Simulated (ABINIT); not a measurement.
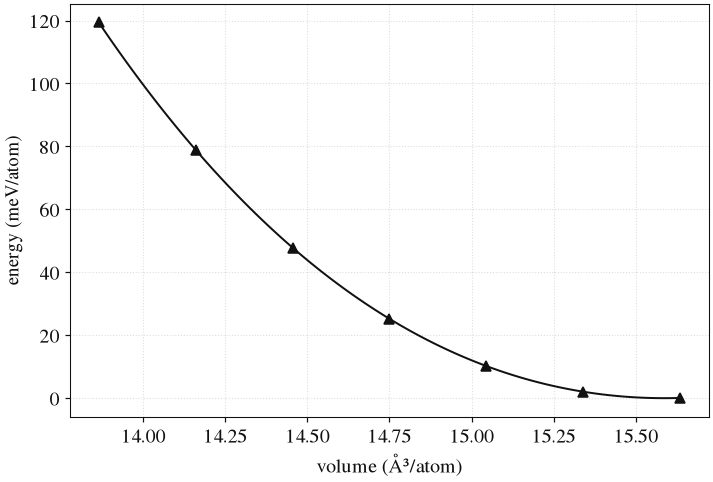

The picture above shows the energy against volume for Pd, space group Fm-3m (No. 225).

Starting cell:
```
CELL_PARAMETERS angstrom
0.00000 1.94650 1.94650
1.94650 0.00000 1.94650
1.94650 1.94650 0.00000
ATOMIC_POSITIONS crystal
Pd 0.00000 0.00000 0.00000
```

How it was computed, with ABINIT 10.8.3: plane-wave DFT, no spin polarisation; energies at scaled volumes of the given cell, shape and fractions fixed, counted from the fit's minimum, third-order Birch-Murnaghan fit. Level: revPBE.

k mesh 12×12×12; occupations Fermi–Dirac; smearing width 0.05 eV; potentials JTH PAW PBE v2.0; wave cutoff 625.9 eV; program settings ecut fine grid 1224.51 eV.

What equilibrium volume and bulk modulus follow from the curve?

A third-order Birch–Murnaghan fit gives V0 = 15.59 Å³/atom, B0 = 162 GPa and B′ = 4.5.

Caveats: the fit and the printed pressures don't fully agree, or the minimum lies near the end of the range; pressures at fixed basis lie under the slope of the energies.

Run time: the revPBE equation of state behind this needed 1.9 min on one thread of Intel Xeon 6975P-C (Granite Rapids). The command was `abinit run.abi > log 2>&1`. The host was shared with other jobs.
